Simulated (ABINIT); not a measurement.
System: BeTe, space group F-43m (No. 216).

Input of the run:
```
ndtset 7
getwfk -1
scalecart1 3*0.9795861087
scalecart2 3*0.9864848297
scalecart3 3*0.9932883884
scalecart4 3*1.0000000000
scalecart5 3*1.0066227096
scalecart6 3*1.0131594038
scalecart7 3*1.0196128224

pp_dirpath "./"
pseudos "Te.GGA_PBE-JTH.xml, Be.GGA_PBE-JTH.xml"

acell 3*1.0
rprim
     0.0000000000     5.2345413652     5.2345413652
     5.2345413652     0.0000000000     5.2345413652
     5.2345413652     5.2345413652     0.0000000000
ntypat 2
znucl 52 4
natom 2
typat 1 2
xred
     0.7500000000     0.7500000000     0.7500000000
     0.0000000000     0.0000000000     0.0000000000

ecut 23.0
pawecutdg 45.0
pawxcdev 0

kptopt 1
ngkpt 8 8 8
nshiftk 1
shiftk 0.0 0.0 0.0

ixc 23

nband 9
occopt 3
tsmear 0.00183747

nstep 100
tolvrs 1.0e-9

iomode 3
prtwf 1
prtden 0
prteig 0
prtebands 0
enunit 2
```

Command:
```bash
abinit run.abi > log 2>&1
```

How it was computed, with ABINIT 10.8.3: plane-wave DFT, no spin polarisation; energies at scaled volumes of the given cell, shape and fractions fixed, counted from the fit's minimum, third-order Birch-Murnaghan fit. Level: WC.

```csv
setting,value
k mesh,8×8×8
occupations,Fermi–Dirac
smearing width,0.05 eV
potentials,JTH PAW PBE v2.0
wave cutoff,625.9 eV
program settings,ecut fine grid 1224.51 eV
```

Predict the energy against volume. The volume takes the values 19.98, 20.40, 20.83, 21.25, 21.68, 22.10, 22.53 Å³/atom.

A third-order Birch–Murnaghan fit gives V0 = 22.12 Å³/atom, B0 = 61.7 GPa and B′ = 3.9. The energy is 47.11 meV/atom at volume 19.98 Å³/atom and 1.41 meV/atom at 22.53 Å³/atom; the lowest computed point is at volume 22.10 Å³/atom (−0.01 meV/atom), in a single well.

| volume (Å³/atom) | energy (meV/atom) |
| --- | --- |
| 19.98 | 47.11 |
| 20.40 | 29.24 |
| 20.83 | 16.04 |
| 21.25 | 7.00 |
| 21.68 | 1.76 |
| 22.10 | −0.01 |
| 22.53 | 1.41 |

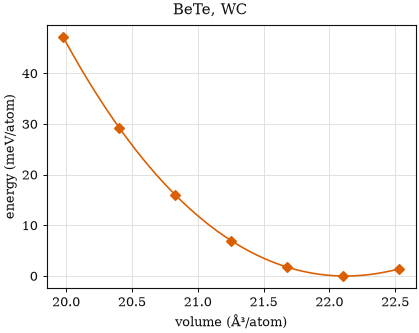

Note: pressures at fixed basis lie under the slope of the energies.

Time and hardware: the WC equation of state behind this (2 atoms in its input) took 72 s on one thread of Arm Neoverse V1. The host was shared with other jobs, which can slow a run.
